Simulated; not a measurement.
# The substitutional impurity Y_Ca in CaO (Fm-3m) at charge 0, part 2 of 2

Wanted: the geometry of Y_Ca at charge 0 in CaO (Fm-3m), and the states that it brings. We take a cell of 54 host atoms with 1 Ca taken out and 1 Y put in.

Plane-wave PAW DFT, r2SCAN; relaxation and single points of a defect supercell.

So far: The starting structure; Relaxing the atoms, r2SCAN.

**2. Relaxing the atoms, r2SCAN (continued)**

Level of this step: plane-wave PAW DFT, r2SCAN; relaxation of all atoms of a defect supercell; PAW set soft_1.

Relaxation path:

| step | energy less that of the first step (eV) | largest force component (eV/Å) |
| --- | --- | --- |
| 1 | 0.0000 | 1.0717 |
| 2 | 0.1604 | 1.3475 |
| 3 | -0.7550 | 0.1977 |
| 4 | -0.7999 | 0.0564 |
| 5 | -0.7971 | 0.1037 |
| 6 | -0.8026 | 0.0104 |
| 7 | -0.8027 | 0.0094 |
| 8 | -0.8029 | 0.0092 |

Relaxation steps 2, 5 were tried and not accepted.

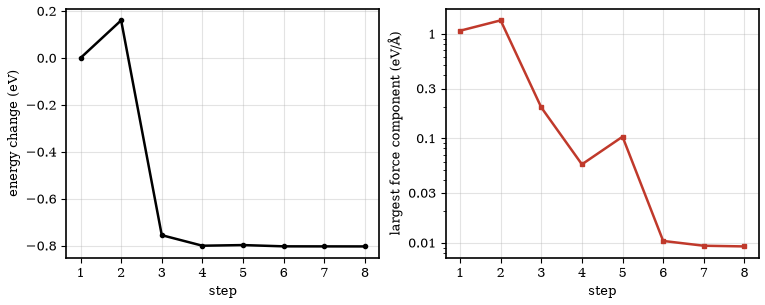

Energy and largest force along the relaxation.

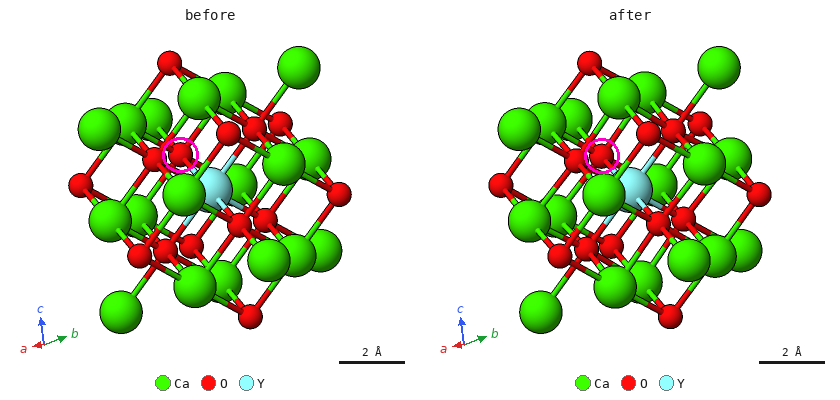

Before and after: the atoms that start within 5 Å of the centre. O28, which moves most, is ringed if it is among them.

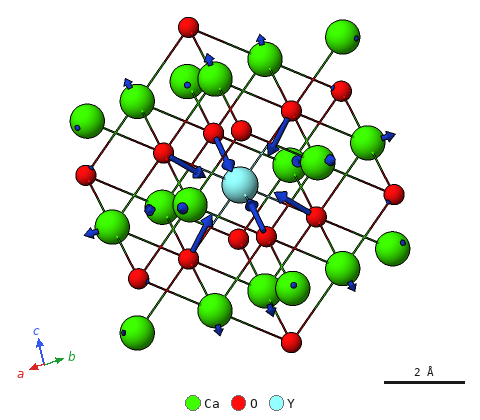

Displacements in the relaxation from the typed sites near the centre, exaggerated, the mean shift taken out; the longest in the cell stands for 0.08 Å.

The atoms that moved most (Å, from the sites as typed, ahead of the random displacement, the mean shift of all atoms taken out):

| atom | dx | dy | dz | length |
| --- | --- | --- | --- | --- |
| O28 | -0.008 | -0.009 | 0.081 | 0.082 |
| O50 | 0.008 | 0.008 | -0.080 | 0.081 |
| O32 | 0.006 | 0.073 | -0.007 | 0.073 |
| O46 | -0.006 | -0.072 | 0.007 | 0.073 |
| O34 | -0.071 | -0.006 | 0.007 | 0.071 |
| O44 | 0.071 | 0.007 | -0.006 | 0.071 |
| Ca9 | -0.017 | 0.018 | -0.001 | 0.025 |
| Ca21 | 0.017 | -0.017 | 0.000 | 0.024 |

The largest force component ends at 0.0092 eV/Å, within the tolerance of 0.02 eV/Å. The energy fell by 0.80 eV, counted from the randomly displaced start.

Neighbours of Y51 at the end:

| atom | distance (Å) |
| --- | --- |
| O50 | 2.317 |
| O28 | 2.317 |
| O32 | 2.325 |
| O46 | 2.325 |
| O34 | 2.327 |
| O44 | 2.327 |
| Ca35 | 3.408 |
| Ca13 | 3.408 |
| Ca37 | 3.408 |
| Ca47 | 3.408 |
| Ca53 | 3.410 |
| Ca49 | 3.410 |
| Ca39 | 3.414 |
| Ca45 | 3.414 |
| Ca15 | 3.415 |
| Ca33 | 3.415 |

**3. Single point on the relaxed structure**

Defect states can disperse in a cell of this size, so the energy is taken again at a 2×2×2 shifted mesh, on the relaxed structure. This run also reports how far each state near the gap is spread, and the spin density at the nuclei.

The sampling is now a 2×2×2 shifted mesh.

File q0_M1.point/input.yaml:

```yaml
crystal:
  checkpoint: "../q0_M1.relax.run"
  host: checkpoint
basis:
  ecutwfc: 500
  xc_grid: 2
hamiltonian:
  xc: r2scan
  pseudopotentials: { kind: paw, paw: { folder: soft_1 } }
kpoints:
  mp_grid: { grid: [2, 2, 2], shift: [0.5, 0.5, 0.5] }
magnetization:
  spin_polarized: true
  initial_magnetization: 1
  spin_locking: { lock_magnetization: hard }
scf:
  occupations: { method: fermi_dirac, width: 0.01 }
  max_iter: 100
output:
  forces: true
  eigenvalues: true
  charged_corrections:
    epsilon: 3.85
    static_epsilon: 16.67
    defect_position: [0.666667, 0.666667, 0.333333]
  eigenstates: { localisation: true }
  populations: true
  efg: {}
  band_densities: [{ bands: [v1, v1] }, { bands: [c1, c1] }]
  write_density: true
  write_potential: true
  volumetric_format: npy
checkpoint:
  read: "../q0_M1.relax.run"
  write: "../q0_M1.point.run"
  compress: false
  write_wavefunctions: false
  write_every: 100000
```

Run with:

```sh
$ dft run input.yaml --threads 4 --pin off --max-ram 7536MiB --backend cpu --events-out ev --progress --plain --runs-dir out
```

Numbers of over 12 decimals in the logs are rounded to 6 here.

Output:

```text
[...]
crystal.checkpoint: the structure is that of <dir>, a `relax` run, at its step 8: its result, under r2scan at a charge of 0 e; 54 atoms read, 0 with a starting moment; crystal.structure_sha256 for this input is
Y: output.efg is read without spin–orbit coupling, which moves field gradients at and beside such atoms by some per cent and up to a factor of two; PAW files take it under magnetization.noncollinear and magnetization.spin_orbit
[...]
Crystal: 54 atoms, lattice volume = 744.345 Å³
Basis set: ecut = 500 eV, 18883 PW (Γ), exchange–correlation on 150×150×150 points (8 copies of the dense FFT grid, shifted against one another)
Bands: 271, of which v1, the nominal top of the filled ones, is band 217 counted from 1 (216 counted from 0)
Symmetry: 1 space group operations
[...]
k-points: 4 of 8 (time reversal used)
[...]
Stability of the state it starts from, as read at its close in the collinear treatment: not read, because the mixer in use, unlike msr1, does not test its closes by its own steps (another_mixer); its run was given moments
Starting moments: Σ|m| = 1 μB on 54 of 54 sites; this step starts from the density that it was given
[...]
SCF iter  10: F=-66678.036221 eV  HF=-66678.036221 eV  |F-HF|=6.29e-9  |Δ(HF+E_count)|=   3.33e-9  Δρ=1.14e-6 (↑1.13e-6 ↓1.14e-6)  dr2=1.62e-8  dr2_τ=6.19e-10  dr2_m=1.11e-10  M=1.000 μB ∫|m|=1.117 μB  ethr=1.15e-11  ⟨swp⟩=6.1  Hψ=9883  notcnv=0
SCF 1 converged in 10 iterations: F = -66678.036221 eV  dr2 = 1.62e-8
[...]
this state was not tested for a lower state beside it, because the mixer in use, unlike msr1, does not test its closes by its own steps (another_mixer; see scf.mixing.algorithm and scf.lower_state_search)
SCF converged after 10 iterations
Magnetization: 1.0000 μB (217.0000 up, 216.0000 down)
Absolute magnetization: 1.1186 μB (∫|ρ↑−ρ↓|, with the PAW one-centre terms)
[...]
Per-site moments (μB) at R_I (Å): [(0.014420, 0.986942), (-0.000935153, 0.983671), (0.011255, 0.988685), [... 51 left out ...]
Free energy (F): -66678.036221 eV
[...]
Internal energy: -66678.033807 eV  (E = F + TS)
E sigma→0 (E₀):  -66678.035014 eV
Entropy (-TS):   -0.002414 eV (-0.045 meV/atom)
Fermi energy:    12.013339 (↑ 12.106510, ↓ 9.689031) eV
[...]
--- Forces (eV/Å), atoms counted from 1 ---
  atom   1  Ca    -0.04053340    -0.04160109     0.01140455
  atom   2  O      0.01840801     0.01450729    -0.03901640
  [... 10 atoms left out ...]
  atom  13  Ca    -0.05333263     0.09106766     0.04505188
  [... 14 atoms left out ...]
  atom  28  O      0.05093947     0.05544315    -0.00788366
  [... 3 atoms left out ...]
  atom  32  O     -0.04718357     0.04679406     0.04982968
  [... 1 atom left out ...]
  atom  34  O     -0.05780335     0.04747007    -0.04777436
  [... 2 atoms left out ...]
  atom  37  Ca     0.08785953    -0.05242690     0.04456852
  [... 6 atoms left out ...]
  atom  44  O      0.05831286    -0.04812904     0.04259035
  [... 1 atom left out ...]
  atom  46  O      0.04680015    -0.04854508    -0.04849343
  [... 2 atoms left out ...]
  atom  49  Ca    -0.02492283    -0.02275302    -0.09818750
  atom  50  O     -0.04718274    -0.05358540     0.00637851
  atom  51  Y     -0.00467298    -0.00043764    -0.00119258
  [... 3 atoms left out ...]
  max |Σ_I F_I| component: 3.09e-2 eV/Å
--- PAW observables at the nuclei: V_zz in 10²¹ V/m², potentials from the cell's mean, atoms counted from 1 ---
  [... 24 lines on atoms farther from the defect left out ...]
  atom  13  Ca V_zz =    +0.491186   η = 0.7597   by run symmetry: allowed
            electrostatic potential = -2216.926682 V   contact ρ = 41613.816062 e/Å³   contact ρ_s (e/Å³): all electrons -0.032094, valence -0.008891
  [... 28 lines on atoms farther from the defect left out ...]
  atom  28  O  V_zz =    +0.105761   η = 0.4093   by run symmetry: allowed
[...]
atom  32  O  V_zz =    +0.127207   η = 0.5299   by run symmetry: allowed
[...]
atom  34  O  V_zz =    +0.131499   η = 0.5299   by run symmetry: allowed
[...]
atom  37  Ca V_zz =    +0.506670   η = 0.8066   by run symmetry: allowed
[...]
atom  44  O  V_zz =    +0.133755   η = 0.5460   by run symmetry: allowed
[...]
atom  46  O  V_zz =    +0.127296   η = 0.5146   by run symmetry: allowed
[...]
atom  49  Ca V_zz =    +0.451386   η = 0.7808   by run symmetry: allowed
[...]
atom  50  O  V_zz =    +0.103831   η = 0.4214   by run symmetry: allowed
[...]
atom  51  Y  V_zz =    -0.514991   η = 0.5798   by run symmetry: allowed
[...]
--- Band table (eV; the first three rows and the last of 8) ---
[...]
[... further k-points left out ...]
--- Löwdin populations: 54 sites ---
  site symbol       q [e]    m [muB]
     0     Ca      8.3348     0.0010
     1      O      7.3659    -0.0019
  [... 10 atoms left out ...]
    12     Ca      8.3241     0.0015
  [... 14 atoms left out ...]
    27      O      7.2047    -0.0017
  [... 3 atoms left out ...]
    31      O      7.2065    -0.0017
  [... 1 atom left out ...]
    33      O      7.2071    -0.0017
  [... 2 atoms left out ...]
    36     Ca      8.3241     0.0015
  [... 6 atoms left out ...]
    43      O      7.2071    -0.0017
  [... 1 atom left out ...]
    45      O      7.2066    -0.0017
  [... 2 atoms left out ...]
    48     Ca      8.3247     0.0017
    49      O      7.2047    -0.0017
    50      Y     10.1546     0.1315
  [... 3 atoms left out ...]
  spilling = 0.019336 (of n_electrons = 433.000000)
--- Band densities, each state counted as filled ---
  window                                       electrons  max residual (eV)  cut levels
  bands: [v1, v1]                    1.000000 + 1.000000             1.8e-4           0
  bands: [c1, c1]                    1.000000 + 1.000000             1.8e-4           0
```

Run time: 4.8 min. Hardware: 4 threads of Arm Neoverse V1, shared host; peak memory 5.4 GiB.

Under r2SCAN at a 2×2×2 shifted mesh the largest force component on this structure is 0.10 eV/Å.

States next to the filling edge at the first k-point, on the run's own zero (eigenstates.tsv). The participation number counts the atoms that a state is spread over, of 54; bands count from 0.

| spin | band | energy (eV) | occupation | participation | largest share on | share |
| --- | --- | --- | --- | --- | --- | --- |
| down | 210 | 7.168 | 1.00 | 19.7 | O26 | 0.11 |
| down | 211 | 7.173 | 1.00 | 21.7 | O8 | 0.08 |
| down | 212 | 7.185 | 1.00 | 19.0 | O26 | 0.08 |
| down | 213 | 7.304 | 1.00 | 25.0 | O8 | 0.06 |
| down | 214 | 7.444 | 1.00 | 25.9 | O26 | 0.05 |
| down | 215 | 7.446 | 1.00 | 25.7 | O26 | 0.06 |
| down | 216 | 12.156 | 0.00 | 41.3 | Y51 | 0.07 |
| down | 217 | 12.175 | 0.00 | 41.5 | Y51 | 0.07 |
| down | 218 | 12.188 | 0.00 | 41.4 | Y51 | 0.07 |
| down | 219 | 12.674 | 0.00 | 44.2 | Y51 | 0.04 |
| down | 220 | 12.687 | 0.00 | 43.3 | Y51 | 0.04 |
| up | 211 | 7.173 | 1.00 | 21.7 | O8 | 0.08 |
| up | 212 | 7.185 | 1.00 | 19.0 | O26 | 0.08 |
| up | 213 | 7.303 | 1.00 | 25.0 | O8 | 0.06 |
| up | 214 | 7.446 | 1.00 | 25.9 | O26 | 0.05 |
| up | 215 | 7.447 | 1.00 | 25.7 | O26 | 0.06 |
| up | 216 | 12.090 | 0.84 | 39.7 | Y51 | 0.08 |
| up | 217 | 12.126 | 0.13 | 40.7 | Y51 | 0.07 |
| up | 218 | 12.140 | 0.03 | 40.5 | Y51 | 0.07 |
| up | 219 | 12.630 | 0.00 | 43.4 | Y51 | 0.04 |
| up | 220 | 12.637 | 0.00 | 41.9 | Y51 | 0.04 |
| up | 221 | 12.647 | 0.00 | 43.8 | Y51 | 0.04 |

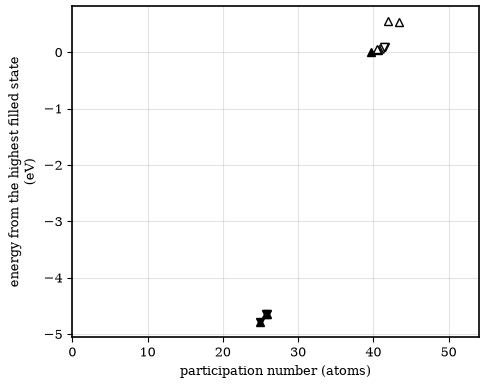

States next to the filling edge at the first k-point: energy against spread. Filled marks are occupied, open marks empty; triangles up and down are the spins.

Valence electrons by atom (Löwdin), nearest atoms first, with the excess over far atoms of the same element, which can also hold differences between inequivalent host sites (the log counts sites from 0):

| atom | distance from the centre (Å) | electrons | excess |
| --- | --- | --- | --- |
| Y51 | 0.00 | 10.155 | - |
| O50 | 2.31 | 7.205 | -0.161 |
| O28 | 2.32 | 7.205 | -0.160 |
| O44 | 2.32 | 7.207 | -0.158 |
| O46 | 2.32 | 7.207 | -0.159 |
| O32 | 2.33 | 7.206 | -0.159 |
| O34 | 2.33 | 7.207 | -0.158 |
| Ca13 | 3.40 | 8.324 | -0.011 |

The atoms' spheres hold 0.35 of the 1 μB, none over 0.04 μB.

Isotropic hyperfine couplings from the contact spin densities (Fermi contact term with core polarisation, no dipolar part), the largest:

| atom | isotope | distance from the centre (Å) | contact spin density (e/Å³) | A (MHz) |
| --- | --- | --- | --- | --- |
| Y51 | 89Y | 0.00 | -0.250 | 8.1 |
| Ca53 | 43Ca | 3.41 | -0.0351 | 1.6 |
| Ca23 | 43Ca | 4.80 | -0.0351 | 1.6 |
| Ca7 | 43Ca | 4.80 | -0.0350 | 1.6 |
| Ca49 | 43Ca | 3.41 | -0.0350 | 1.6 |
| Ca11 | 43Ca | 4.80 | -0.0349 | 1.6 |
| Ca19 | 43Ca | 4.80 | -0.0349 | 1.6 |
| Ca1 | 43Ca | 4.80 | -0.0346 | 1.5 |
| Ca29 | 43Ca | 4.80 | -0.0346 | 1.5 |
| Ca39 | 43Ca | 3.41 | -0.0323 | 1.4 |

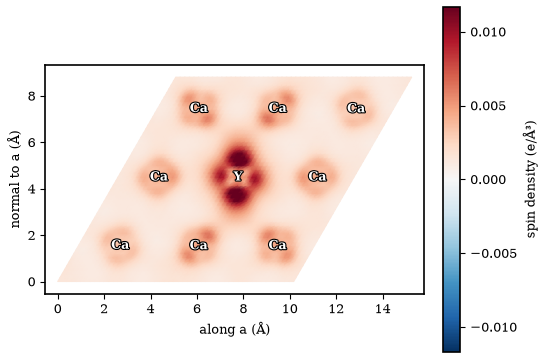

Spin density in the ac plane at fractional y = 0.667, through the centre, with atoms of Ca and Y within 0.45 Å of it.

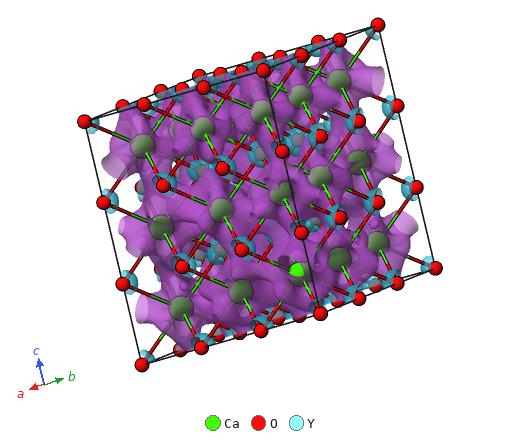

Surfaces of spin density = ±0.0019 e/Å³, which hold about 50 % of the integral of its size. The two colours are the two signs. Bonds to atoms that aren't drawn are left out.

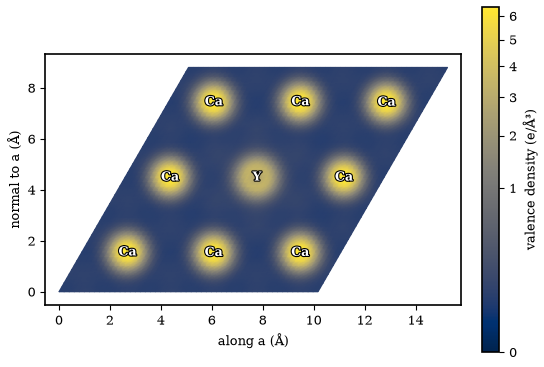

Valence density in the ac plane at fractional y = 0.667, through the centre, with atoms of Ca and Y within 0.45 Å of it. It is the smooth field of the valence electrons, not physical close to the nuclei. The colour scale is stretched toward low values.

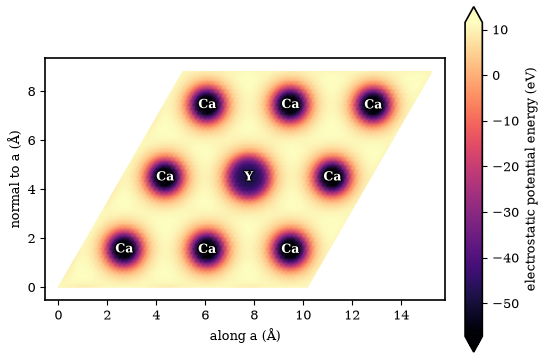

Electrostatic potential energy in the ac plane at fractional y = 0.667, through the centre, with atoms of Ca and Y within 0.45 Å of it. With pseudopotentials it is smooth inside the atoms' cores, unlike the true potential.

From the caveats of place-levels on the r2SCAN run of this state at a 2×2×2 shifted mesh, each cut to its opening words:

- charge 0 (1 μB): a band-filling correction moves a carrier to the host's band edge, which changes its energy by -0.021 eV
- charge 0 (1 μB): its alignment with the host at atomic sites is doubtful: the cell is too small to show whether the defect's potential has decayed: take a larger one
- charge 0 (1 μB): its moments are held at its close (magnetization.spin_locking), by a field of 0.085 eV a Bohr magneton, and its energy and levels are of the state that this [...]
- charge 0 (1 μB): flagged: stability check not made

**4. Outcome**

| Item | Value |
| --- | --- |
| charge | 0 |
| total moment | 1.00 μB, locked in the input |
| energy gained in the first finished relaxation of this state as set up | 0.80 eV, from the randomly displaced start |
| largest displacement from the ideal sites | 0.08 Å |
| neighbours of Y51 | O 2.32, O 2.32, O 2.33, O 2.33, O 2.33, O 2.33 Å |
| move of Y51 off its site | 0.00 Å |
| states at the filling edge | filled in part |

What this shows: At charge 0 the cell relaxes by 0.80 eV from its start (a figure that depends in part on that start) in its first finished relaxation; after the last one (r2SCAN) atoms stand up to 0.08 Å from the ideal sites. place-levels (r2SCAN) holds charge 0 at 1 μB, and puts (+1/0) at 4.24 eV (with band filling) and (0/−1) at 4.26 eV (with band filling) above the valence top, with a gap of 4.20 eV. The energy fell by 0.803 eV from the randomly displaced start; against the sites as typed, O28 ends farthest off, by 0.08 Å, once the mean shift is taken out. Under r2SCAN at a 2×2×2 shifted mesh, some levels at the filling edge are filled in part, under a smearing of 0.01 eV. Under r2SCAN at a 2×2×2 shifted mesh, the place-levels run that reads this state adds a band-filling term of -0.02 eV, which it does where it finds carriers beyond a band edge of the host. Under r2SCAN the spin or a carrier reads as spread out; as far as it is, those hyperfine couplings shrink as the cell grows and aren't those of a centre alone. What this leaves open: r2SCAN makes the gap too small and tends to spread out bound carriers.

[Logs are printed without paths, hosts, clocks, repeated set-up lines and the standing remarks that a program may print on its own settings, such as how far it seeks lower states.]

[Hosts, paths, dates, database ids (printed as entryN), source tags and the programs' standing remarks are cut or masked in the printed files.]

[A defect's name tells the site on which it was built; relaxed atoms can leave that site.]

[For some hosts the program warned that the k-mesh of the response run may be too coarse for force constants and the static dielectric constant; such warnings are not shown here.]
